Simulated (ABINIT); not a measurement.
# SiC (scaled on purpose to 0.92 of the tabulated volume): electron–phonon self-energy of the band edges in ABINIT

Wanted: Fan–Migdal and Debye–Waller terms at the band edges of SiC (scaled on purpose to 0.92 of the tabulated volume), and their convergence with the wavevector mesh.

Method: DFT PBE, scalar-relativistic, plane waves, PseudoDojo norm-conserving pseudopotentials, in ABINIT 10.8.3.

## 1. Set-up

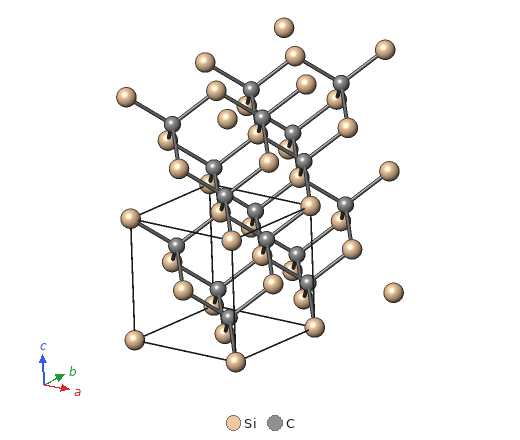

Start, viewed from a free direction; silicon light orange, carbon grey. 1×2×2 cells are drawn. This picture shows the conventional cell, with its axes. Bonds to atoms that aren't drawn are left out. Some periodic images of atoms are drawn too.

## 2. Ground state

The ground state, with its potential written out for the Sternheimer part of the self-energy.

The input, gs.abi:

```
# ground state
tolvrs 1.0d-16
prtden 1
prtwf 1

# basis, mesh and filling
ecut 41.0
ngkpt 8 8 8
nshiftk 1
shiftk 0.0 0.0 0.0
istwfk *1
occopt 1
nband 4
nstep 100
diemac 9.0
prtebands 0
prtgsr 0

# cell and atoms
acell 3*1.0 Angstrom
rprim 
    -2.119271052 0.0 2.119271052
    0.0 2.119271052 2.119271052
    -2.119271052 2.119271052 0.0
ntypat 2
znucl 14 6
natom 2
typat 1 2
xred 
    0.0 0.0 0.0
    0.25 0.25 0.25
pp_dirpath "./pseudo"
pseudos "Si.upf, C.upf"

prtpot 1
```

On the command line:

```
$ OMP_NUM_THREADS=1 mpirun -n 5 abinit gs.abi > gs.log
```

Numbers of over 12 decimals in the logs are rounded to 6 here.

The log of the run:

```text
- input  file    -> gs.abi
- output file    -> gs.abo
- root for input  files -> gsi
- root for output files -> gso

 Symmetries : space group F-4 3 m (#216); Bravais cF (face-center cubic)
================================================================================
 Values of the parameters that define the memory need of the present run
     intxc =       0    ionmov =       0      iscf =       7    lmnmax =       6
     lnmax =       6     mgfft =      36  mpssoang =       3    mqgrid =    3001
[...]
0.04688    0.09375    0.04688    0.02344    0.01172
           xangst      0.0000000000E+00  0.0000000000E+00  0.0000000000E+00
[...]
xcart      0.0000000000E+00  0.0000000000E+00  0.0000000000E+00
                      -2.0024209374E+00  2.0024209374E+00  2.0024209374E+00
             xred      0.0000000000E+00  0.0000000000E+00  0.0000000000E+00
                       2.5000000000E-01  2.5000000000E-01  2.5000000000E-01
            znucl       14.00000    6.00000

================================================================================
[key lines of the parts left out:]
pressure_GPa:   2.5163E+01
```

Wall time 7.1 s (5 MPI ranks of Intel Xeon at 2.80GHz (Skylake/Cascade Lake), shared host); peak memory 0.08 GiB; 34 s of CPU time.

This step gave:

* free energy: -279.3185 eV
* volume per atom: 9.518 Å³
* pressure: 25.16 GPa

The run ends at a pressure of 25.16 GPa.

## 3. Phonons and first-order potentials

Phonons and first-order potentials on the 4×4×4 mesh, with the field response for the long-range dipole terms.

The input, dfpt.abi:

```
ndtset 9

# common to the responses
getwfk_filepath "gso_WFK"
nqpt 1
kptopt 3
rfphon 1
rfatpol 1 2
rfdir 1 1 1
tolvrs 1.0d-08
prtpot 1
prtwf 0
prepgkk 0

# d/dk
qpt1 0.0 0.0 0.0
kptopt1 2
rfphon1 0
rfelfd1 2
iscf1 -3
tolvrs1 0.0
tolwfr1 1.0d-18
prtwf1 1
prtpot1 0

# zone centre: displacements and field
qpt2 0.0 0.0 0.0
kptopt2 2
rfelfd2 3
getddk2 1

# the other wavevectors
qpt3 0.25 0.0 0.0
qpt4 0.5 0.0 0.0
qpt5 0.25 0.25 0.0
qpt6 0.5 0.25 0.0
qpt7 -0.25 0.25 0.0
qpt8 0.5 0.5 0.0
qpt9 -0.25 0.5 0.25
getwfq_filepath3 "gso_WFK"
getwfq_filepath4 "gso_WFK"
getwfq_filepath5 "gso_WFK"
getwfq_filepath6 "gso_WFK"
getwfq_filepath7 "gso_WFK"
getwfq_filepath8 "gso_WFK"
getwfq_filepath9 "gso_WFK"

# basis, mesh and filling
ecut 41.0
ngkpt 8 8 8
nshiftk 1
shiftk 0.0 0.0 0.0
istwfk *1
occopt 1
nband 4
nstep 100
diemac 9.0
prtebands 0
prtgsr 0

# cell and atoms
acell 3*1.0 Angstrom
rprim 
    -2.119271052 0.0 2.119271052
    0.0 2.119271052 2.119271052
    -2.119271052 2.119271052 0.0
ntypat 2
znucl 14 6
natom 2
typat 1 2
xred 
    0.0 0.0 0.0
    0.25 0.25 0.25
pp_dirpath "./pseudo"
pseudos "Si.upf, C.upf"
```

On the command line:

```
$ OMP_NUM_THREADS=1 mpirun -n 5 abinit dfpt.abi > dfpt.log
```

The log of the run:

```text
- input  file    -> dfpt.abi
- output file    -> dfpt.abo
- root for input  files -> dfpti
- root for output files -> dfpto

 DATASET    1 : space group F-4 3 m (#216); Bravais cF (face-center cubic)
================================================================================
 Values of the parameters that define the memory need for DATASET  1 (RF).
     intxc =       0      iscf =      -3    lmnmax =       6     lnmax =       6
     mgfft =      36  mpssoang =       3    mqgrid =    3001     natom =       2
[...]
[...]
                       outvars : Printing only first  50 k-points.
           xangst      0.0000000000E+00  0.0000000000E+00  0.0000000000E+00
[...]
xcart      0.0000000000E+00  0.0000000000E+00  0.0000000000E+00
                      -2.0024209374E+00  2.0024209374E+00  2.0024209374E+00
             xred      0.0000000000E+00  0.0000000000E+00  0.0000000000E+00
                       2.5000000000E-01  2.5000000000E-01  2.5000000000E-01
            znucl       14.00000    6.00000

================================================================================
```

Wall time 28 min (5 MPI ranks); peak memory 0.13 GiB; 2.3 h of CPU time.

ε∞:

```
6.87 0.00 0.00
0.00 6.87 0.00
0.00 0.00 6.87
```

The ε∞ is isotropic, 6.87.

## 4. Bands for the sum, k-mesh 4×4×4

The sum over wavevectors needs wavefunctions at k + q, with a few empty bands.

The input, nscf4_14.abi:

```
# bands on the mesh of the sum
iscf -2
getden_filepath "gso_DEN"
tolwfr 1.0d-16
nbdbuf 4
prtwf 1

# basis, mesh and filling
ecut 41.0
ngkpt 4 4 4
nshiftk 1
shiftk 0.0 0.0 0.0
istwfk *1
occopt 1
nband 18
nstep 100
diemac 9.0
prtebands 0
prtgsr 0

# cell and atoms
acell 3*1.0 Angstrom
rprim 
    -2.119271052 0.0 2.119271052
    0.0 2.119271052 2.119271052
    -2.119271052 2.119271052 0.0
ntypat 2
znucl 14 6
natom 2
typat 1 2
xred 
    0.0 0.0 0.0
    0.25 0.25 0.25
pp_dirpath "./pseudo"
pseudos "Si.upf, C.upf"
```

On the command line:

```
$ OMP_NUM_THREADS=1 mpirun -n 5 abinit nscf4_14.abi > nscf4_14.log
```

The log of the run:

```text
- input  file    -> nscf4_14.abi
- output file    -> nscf4_14.abo
- root for input  files -> nscf4_14i
- root for output files -> nscf4_14o

 Symmetries : space group F-4 3 m (#216); Bravais cF (face-center cubic)
================================================================================
 Values of the parameters that define the memory need of the present run
     intxc =       0    ionmov =       0      iscf =      -2    lmnmax =       6
     lnmax =       6     mgfft =      36  mpssoang =       3    mqgrid =    3001
[...]
typat      1  2
              wtk        0.01563    0.12500    0.06250    0.09375    0.37500    0.18750
                         0.04688    0.09375
           xangst      0.0000000000E+00  0.0000000000E+00  0.0000000000E+00
[...]
xcart      0.0000000000E+00  0.0000000000E+00  0.0000000000E+00
                      -2.0024209374E+00  2.0024209374E+00  2.0024209374E+00
             xred      0.0000000000E+00  0.0000000000E+00  0.0000000000E+00
                       2.5000000000E-01  2.5000000000E-01  2.5000000000E-01
            znucl       14.00000    6.00000

================================================================================
```

Run time: 7.2 s. Hardware: 5 MPI ranks; peak memory 0.07 GiB; 33 s of CPU time.

This step gave:

```
gap on the mesh of this run : 1.282 eV
```

## 5. The electron–phonon self-energy, k-mesh 4×4×4, fine mesh 4×4×4

The Fan–Migdal and Debye–Waller terms at the band edges. High empty bands enter by the Sternheimer equation, and the divergence of polar coupling at the zone centre is integrated analytically.

The input, eph_q4.abi:

```
# electron-phonon self-energy
optdriver 7
eph_task 4
getddb_filepath "merged_DDB"
getdvdb_filepath "merged_DVDB"
getwfk_filepath "nscf4_14o_WFK"
getpot_filepath "gso_POT"
ddb_ngqpt 4 4 4
eph_ngqpt_fine 4 4 4
eph_stern 1
eph_intmeth 1
zcut 0.01 eV
tmesh 0.0 100.0 9
gw_qprange 0
symsigma 1
eph_frohl_ntheta 12
nfreqsp 241
freqspmax 2.4 eV
prtphdos 0
mixprec 1
boxcutmin 1.1
tolwfr 1.0d-14

# basis, mesh and filling
ecut 41.0
ngkpt 4 4 4
nshiftk 1
shiftk 0.0 0.0 0.0
istwfk *1
occopt 1
nband 14
nstep 100
diemac 9.0
prtebands 0
prtgsr 0

# cell and atoms
acell 3*1.0 Angstrom
rprim 
    -2.119271052 0.0 2.119271052
    0.0 2.119271052 2.119271052
    -2.119271052 2.119271052 0.0
ntypat 2
znucl 14 6
natom 2
typat 1 2
xred 
    0.0 0.0 0.0
    0.25 0.25 0.25
pp_dirpath "./pseudo"
pseudos "Si.upf, C.upf"
```

The input, mrgddb.in:

```
merged_DDB
merged
8
dfpto_DS2_DDB
dfpto_DS3_DDB
dfpto_DS4_DDB
dfpto_DS5_DDB
dfpto_DS6_DDB
dfpto_DS7_DDB
dfpto_DS8_DDB
dfpto_DS9_DDB
```

The input, mrgdv.in:

```
merged_DVDB
merged
28
dfpto_DS2_POT1
dfpto_DS2_POT4
dfpto_DS3_POT1
dfpto_DS3_POT2
dfpto_DS3_POT4
dfpto_DS3_POT5
dfpto_DS4_POT1
dfpto_DS4_POT2
dfpto_DS4_POT4
dfpto_DS4_POT5
dfpto_DS5_POT1
dfpto_DS5_POT4
dfpto_DS6_POT1
dfpto_DS6_POT2
dfpto_DS6_POT3
dfpto_DS6_POT4
dfpto_DS6_POT5
dfpto_DS6_POT6
dfpto_DS7_POT1
dfpto_DS7_POT3
dfpto_DS7_POT4
dfpto_DS7_POT6
dfpto_DS8_POT1
dfpto_DS8_POT4
dfpto_DS9_POT1
dfpto_DS9_POT2
dfpto_DS9_POT4
dfpto_DS9_POT5
```

On the command line:

```
$ OMP_NUM_THREADS=1 mpirun -n 5 abinit eph_q4.abi > eph_q4.log
```

The log of the run:

```text
- input  file    -> eph_q4.abi
- output file    -> eph_q4.abo
- root for input  files -> eph_q4i
- root for output files -> eph_q4o

 Symmetries : space group F-4 3 m (#216); Bravais cF (face-center cubic)
================================================================================
 Values of the parameters that define the memory need of the present run
     intxc =       0    ionmov =       0      iscf =       7    lmnmax =       6
     lnmax =       6     mgfft =      18  mpssoang =       3    mqgrid =    3001
[...]
tolwfr      1.00000000E-14
            tmesh      0.00000000E+00  1.00000000E+02  9.00000000E+00
            typat      1  2
           xangst      0.0000000000E+00  0.0000000000E+00  0.0000000000E+00
[...]
xcart      0.0000000000E+00  0.0000000000E+00  0.0000000000E+00
                      -2.0024209374E+00  2.0024209374E+00  2.0024209374E+00
             xred      0.0000000000E+00  0.0000000000E+00  0.0000000000E+00
                       2.5000000000E-01  2.5000000000E-01  2.5000000000E-01
             zcut      3.67493222E-04 Hartree
            znucl       14.00000    6.00000

================================================================================
```

Run time: 7.5 s. Hardware: 5 MPI ranks; peak memory 0.08 GiB; 35 s of CPU time.

Bands 1 to 4 are filled; E_QP and Z are left blank where the level sits near a pole and the linearised equation fails. Self energy, by row:

| T (K) | k1 | k2 | k3 | band | E_KS (eV) | E_QP (eV) | E_QP - E_KS (eV) | Re Sigma(E_KS) (eV) | Im Sigma(E_KS) (eV) | Z | Fan-Migdal (eV) | Debye-Waller (eV) |
| --- | --- | --- | --- | --- | --- | --- | --- | --- | --- | --- | --- | --- |
| 0 | 0 | 0 | 0 | 2 | 7.684 | 7.805 | 0.121 | 0.147 | -0.001 | 0.822 | -1.219 | 1.366 |
| 0 | 0 | 0 | 0 | 3 | 7.684 | 7.805 | 0.121 | 0.147 | -0.001 | 0.822 | -1.219 | 1.366 |
| 0 | 0 | 0 | 0 | 4 | 7.684 | 7.805 | 0.121 | 0.147 | -0.001 | 0.822 | -1.219 | 1.366 |
| 0 | 0 | 0 | 0 | 5 | 14.89 | 14.73 | -0.168 | -0.197 | -0.002 | 0.85 | -0.434 | 0.237 |
| 300 | 0 | 0 | 0 | 2 | 7.684 | 7.814 | 0.13 | 0.16 | -0.001 | 0.811 | -1.574 | 1.734 |
| 300 | 0 | 0 | 0 | 3 | 7.684 | 7.814 | 0.13 | 0.16 | -0.001 | 0.811 | -1.574 | 1.734 |
| 300 | 0 | 0 | 0 | 4 | 7.684 | 7.814 | 0.13 | 0.16 | -0.001 | 0.811 | -1.574 | 1.734 |
| 300 | 0 | 0 | 0 | 5 | 14.89 | 14.7 | -0.196 | -0.238 | -0.002 | 0.822 | -0.538 | 0.299 |
| 600 | 0 | 0 | 0 | 2 | 7.684 | 7.836 | 0.152 | 0.198 | -0.001 | 0.764 | -2.413 | 2.611 |
| 600 | 0 | 0 | 0 | 3 | 7.684 | 7.836 | 0.152 | 0.198 | -0.001 | 0.764 | -2.413 | 2.611 |
| 600 | 0 | 0 | 0 | 4 | 7.684 | 7.836 | 0.152 | 0.198 | -0.001 | 0.764 | -2.413 | 2.611 |
| 600 | 0 | 0 | 0 | 5 | 14.89 | 14.64 | -0.254 | -0.334 | -0.003 | 0.759 | -0.784 | 0.45 |
| 0 | 0.5 | 0.5 | 0 | 3 | 4.329 | 4.401 | 0.072 | 0.143 | -0.01 | 0.504 | -0.699 | 0.842 |
| 0 | 0.5 | 0.5 | 0 | 4 | 4.329 | 4.401 | 0.072 | 0.143 | -0.01 | 0.504 | -0.699 | 0.842 |
| 0 | 0.5 | 0.5 | 0 | 5 | 8.966 | 8.874 | -0.093 | -0.134 | -0.005 | 0.69 | -0.202 | 0.068 |
| 300 | 0.5 | 0.5 | 0 | 3 | 4.329 | - | - | 0.153 | -0.011 | - | -0.918 | 1.071 |
| 300 | 0.5 | 0.5 | 0 | 4 | 4.329 | - | - | 0.153 | -0.011 | - | -0.918 | 1.071 |
| 300 | 0.5 | 0.5 | 0 | 5 | 8.966 | 8.874 | -0.092 | -0.138 | -0.005 | 0.671 | -0.232 | 0.094 |
| 600 | 0.5 | 0.5 | 0 | 3 | 4.329 | - | - | 0.174 | -0.016 | - | -1.442 | 1.617 |
| 600 | 0.5 | 0.5 | 0 | 4 | 4.329 | - | - | 0.174 | -0.016 | - | -1.442 | 1.617 |
| 600 | 0.5 | 0.5 | 0 | 5 | 8.966 | 8.877 | -0.089 | -0.15 | -0.007 | 0.594 | -0.303 | 0.153 |

Non-adiabatic Allen-Heine-Cardona theory, fixed cell. The shift of the fundamental gap, on the mass shell by temperature:

| temperature (K) | shift of the fundamental gap, on the mass shell (meV) |
| --- | --- |
| 0 | -281 |
| 100 | -281 |
| 200 | -286 |
| 300 | -298 |
| 400 | -312 |
| 500 | -329 |
| 600 | -348 |
| 700 | -368 |
| 800 | -388 |

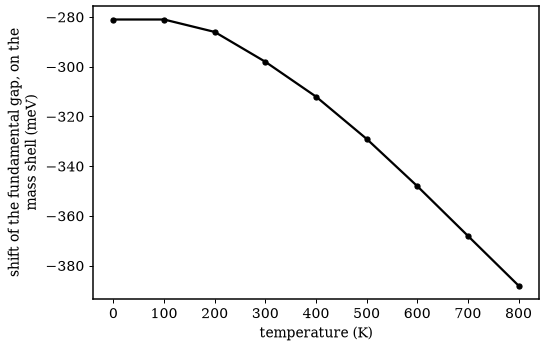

Shift of the fundamental gap, on the mass shell against temperature.

## 6. The electron–phonon self-energy, k-mesh 8×8×8, fine mesh 8×8×8

A denser mesh for the sum, with the potentials interpolated from the coarse one.

eph_q8.abi, as its differences from eph_q4.abi of step 5:

```diff
@@ -5,6 +5,6 @@
 getdvdb_filepath "merged_DVDB"
-getwfk_filepath "nscf4_14o_WFK"
+getwfk_filepath "nscf8_14o_WFK"
 getpot_filepath "gso_POT"
 ddb_ngqpt 4 4 4
-eph_ngqpt_fine 4 4 4
+eph_ngqpt_fine 8 8 8
 eph_stern 1
@@ -25,3 +25,3 @@
 ecut 41.0
-ngkpt 4 4 4
+ngkpt 8 8 8
 nshiftk 1
```

On the command line:

```
$ OMP_NUM_THREADS=1 mpirun -n 5 abinit eph_q8.abi > eph_q8.log
```

The log of the run:

```text
- input  file    -> eph_q8.abi
- output file    -> eph_q8.abo
- root for input  files -> eph_q8i
- root for output files -> eph_q8o

 Symmetries : space group F-4 3 m (#216); Bravais cF (face-center cubic)
================================================================================
 Values of the parameters that define the memory need of the present run
     intxc =       0    ionmov =       0      iscf =       7    lmnmax =       6
     lnmax =       6     mgfft =      18  mpssoang =       3    mqgrid =    3001
[...]
tolwfr      1.00000000E-14
            tmesh      0.00000000E+00  1.00000000E+02  9.00000000E+00
            typat      1  2
           xangst      0.0000000000E+00  0.0000000000E+00  0.0000000000E+00
[...]
xcart      0.0000000000E+00  0.0000000000E+00  0.0000000000E+00
                      -2.0024209374E+00  2.0024209374E+00  2.0024209374E+00
             xred      0.0000000000E+00  0.0000000000E+00  0.0000000000E+00
                       2.5000000000E-01  2.5000000000E-01  2.5000000000E-01
             zcut      3.67493222E-04 Hartree
            znucl       14.00000    6.00000

================================================================================
```

Elapsed: 15 s, on 5 MPI ranks; peak memory 0.1 GiB.

Bands 1 to 4 are filled; E_QP and Z are left blank where the level sits near a pole and the linearised equation fails. Self energy, by row:

| T (K) | k1 | k2 | k3 | band | E_KS (eV) | E_QP (eV) | E_QP - E_KS (eV) | Re Sigma(E_KS) (eV) | Im Sigma(E_KS) (eV) | Z | Fan-Migdal (eV) | Debye-Waller (eV) |
| --- | --- | --- | --- | --- | --- | --- | --- | --- | --- | --- | --- | --- |
| 0 | 0 | 0 | 0 | 2 | 7.684 | 7.792 | 0.108 | 0.125 | -0.001 | 0.865 | -1.265 | 1.39 |
| 0 | 0 | 0 | 0 | 3 | 7.684 | 7.792 | 0.108 | 0.125 | -0.001 | 0.865 | -1.265 | 1.39 |
| 0 | 0 | 0 | 0 | 4 | 7.684 | 7.792 | 0.108 | 0.125 | -0.001 | 0.865 | -1.265 | 1.39 |
| 0 | 0 | 0 | 0 | 5 | 14.89 | - | - | -0.17 | -0.045 | - | -0.411 | 0.241 |
| 300 | 0 | 0 | 0 | 2 | 7.684 | 7.801 | 0.118 | 0.143 | -0.002 | 0.822 | -1.681 | 1.824 |
| 300 | 0 | 0 | 0 | 3 | 7.684 | 7.801 | 0.118 | 0.143 | -0.002 | 0.822 | -1.681 | 1.824 |
| 300 | 0 | 0 | 0 | 4 | 7.684 | 7.801 | 0.118 | 0.143 | -0.002 | 0.822 | -1.681 | 1.824 |
| 300 | 0 | 0 | 0 | 5 | 14.89 | - | - | -0.199 | -0.053 | - | -0.514 | 0.315 |
| 600 | 0 | 0 | 0 | 2 | 7.684 | 7.813 | 0.129 | 0.199 | -0.007 | 0.649 | -2.589 | 2.789 |
| 600 | 0 | 0 | 0 | 3 | 7.684 | 7.813 | 0.129 | 0.199 | -0.007 | 0.649 | -2.589 | 2.789 |
| 600 | 0 | 0 | 0 | 4 | 7.684 | 7.813 | 0.129 | 0.199 | -0.007 | 0.649 | -2.589 | 2.789 |
| 600 | 0 | 0 | 0 | 5 | 14.89 | - | - | -0.267 | -0.072 | - | -0.747 | 0.48 |
| 0 | 0.5 | 0.5 | 0 | 3 | 4.329 | - | - | 0.058 | -0.037 | - | -0.799 | 0.857 |
| 0 | 0.5 | 0.5 | 0 | 4 | 4.329 | - | - | 0.058 | -0.037 | - | -0.799 | 0.857 |
| 0 | 0.5 | 0.5 | 0 | 5 | 8.966 | 8.897 | -0.069 | -0.075 | -0.001 | 0.921 | -0.145 | 0.07 |
| 300 | 0.5 | 0.5 | 0 | 3 | 4.329 | - | - | 0.056 | -0.049 | - | -1.071 | 1.127 |
| 300 | 0.5 | 0.5 | 0 | 4 | 4.329 | - | - | 0.056 | -0.049 | - | -1.071 | 1.127 |
| 300 | 0.5 | 0.5 | 0 | 5 | 8.966 | 8.893 | -0.074 | -0.081 | -0.001 | 0.911 | -0.181 | 0.1 |
| 600 | 0.5 | 0.5 | 0 | 3 | 4.329 | - | - | 0.052 | -0.077 | - | -1.675 | 1.727 |
| 600 | 0.5 | 0.5 | 0 | 4 | 4.329 | - | - | 0.052 | -0.077 | - | -1.675 | 1.727 |
| 600 | 0.5 | 0.5 | 0 | 5 | 8.966 | 8.88 | -0.086 | -0.098 | -0.001 | 0.878 | -0.263 | 0.164 |

Non-adiabatic Allen-Heine-Cardona theory, fixed cell. The shift of the fundamental gap, on the mass shell by temperature:

| temperature (K) | shift of the fundamental gap, on the mass shell (meV) |
| --- | --- |
| 0 | -200 |
| 100 | -202 |
| 200 | -209 |
| 300 | -224 |
| 400 | -245 |
| 500 | -270 |
| 600 | -297 |
| 700 | -327 |
| 800 | -359 |

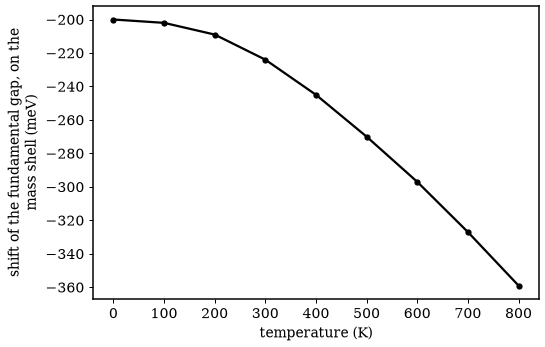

Shift of the fundamental gap, on the mass shell against temperature.

On the mass shell the zero-point shift moves by +81 meV from the mesh before.

(Continued in part 2 of 2.)

[Launcher and loader lines and one remark on files are left out of these logs.]

[Logs are printed without paths, hosts, clocks, repeated set-up lines and the standing remarks that a program may print on its own settings, such as how far it seeks lower states.]

[Hosts, paths, dates, database ids (printed as entryN), source tags and the programs' standing remarks are cut or masked in the printed files.]
